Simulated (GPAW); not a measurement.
# A resonance of the Ti K edge of TiB2 (P6/mmm) against bond length

The cell was scaled uniformly, with the atoms at fixed fractional places, and the Ti K spectrum of atom 1 (12 B at 2.38 Å (12-fold, site symmetry 6/mmm) at V × 1) was computed each time (GPAW, PBE, excited-electron core hole (neutral cell), 18-atom cell with 5.2 Å between holes, 7×7×5 k points, dipole transitions, Gaussian full width 0.94 eV up to 4 eV, rising linearly to 3.5 eV at 25 eV). One of the maxima over 12 eV that can be followed through the series is drawn at random; its energy counts from each run's own zero, the lowest empty level, and is refined by a parabola through three grid points.

| volume | nearest distance R (Å) | maximum (eV) |
| --- | --- | --- |
| V × 0.94 | 2.331 | 27.24 |
| V × 0.97 | 2.356 | 26.81 |
| V × 1 | 2.380 | 26.28 |
| V × 1.03 | 2.404 | ? |
| V × 1.06 | 2.427 | 24.99 |

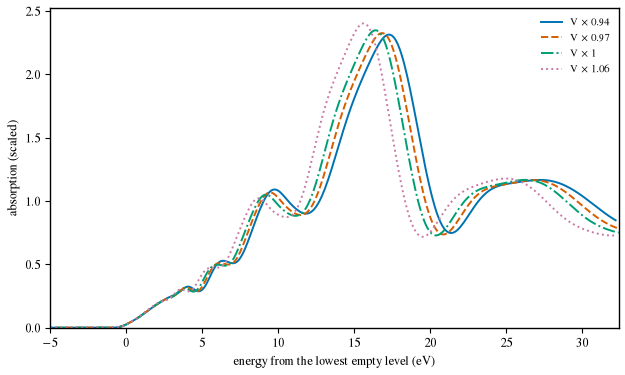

The spectra of the runs whose value is given.

Q: A scattering resonance should follow E = a + b/R². Fit this to the given rows and predict the maximum at V × 1.03.

With x = 1/R²: 0.18404, 0.18016, 0.17654 and 0.16977 Å⁻², mean 0.17763; the mean of E is 26.330 eV. Σ(x − x̄)(E − Ē) = 0.01763 and Σ(x − x̄)² = 0.0001105, so b = 159.6 eV Å² and a = 26.330 − 159.6 × 0.17763 = -2.03 eV. The line passes the given rows within 0.12 eV. At R = 2.404 Å, x = 0.17303 and E = 25.60 eV. The run gives 25.66 eV: the interpolation misses by -0.06 eV, against a total move of 2.25 eV over the series. The offset a shouldn't be read as the rule's energy origin: the zero itself moves with volume. Over so small a range of R any smooth trend fits this form. Quadrupole 1s→3d transitions, which feed the pre-edge, are not in the dipole spectrum. The holes are only 5.2 Å apart, so the shape is probably not converged with cell size; no larger cell was run here.

Wall times in the study that this comes from, which may hold more runs than are used here (GPAW, PBE, TiB2, cutoff 430 eV), all on 4 MPI ranks of Arm Neoverse V1, shared host:

| run | atoms | k-mesh | spectrum's k-mesh | empty bands | core hole | wall time |
| --- | --- | --- | --- | --- | --- | --- |
| SCF | 3 | 9×9×8 | – | – | – | 8.4 s |
| core-level spectrum | 18 | 5×5×4 | 7×7×5 | 125 | XCH | 4.2 min |
| core-level spectrum | 18 | 5×5×4 | 7×7×5 | 119 | XCH | 3.1 min |
| core-level spectrum | 18 | 5×5×4 | 7×7×5 | 122 | XCH | 5.2 min |
| core-level spectrum | 18 | 5×5×4 | 7×7×5 | 127 | XCH | 6.8 min |
| core-level spectrum | 18 | 5×5×4 | 7×7×5 | 130 | XCH | 4.3 min |

[Hosts, paths, dates, database ids (printed as entryN), source tags and the programs' standing remarks are cut or masked in the printed files.]

[Lists of maxima count a maximum above −3 eV only where it reaches 4 % of the highest in the window and stands out from its surroundings by 2 % of it (1.5 % where it reaches 55 %); shoulders and weaker maxima are passed over, and of the rest the first, up to two pre-edge ones and the few strongest are named.]
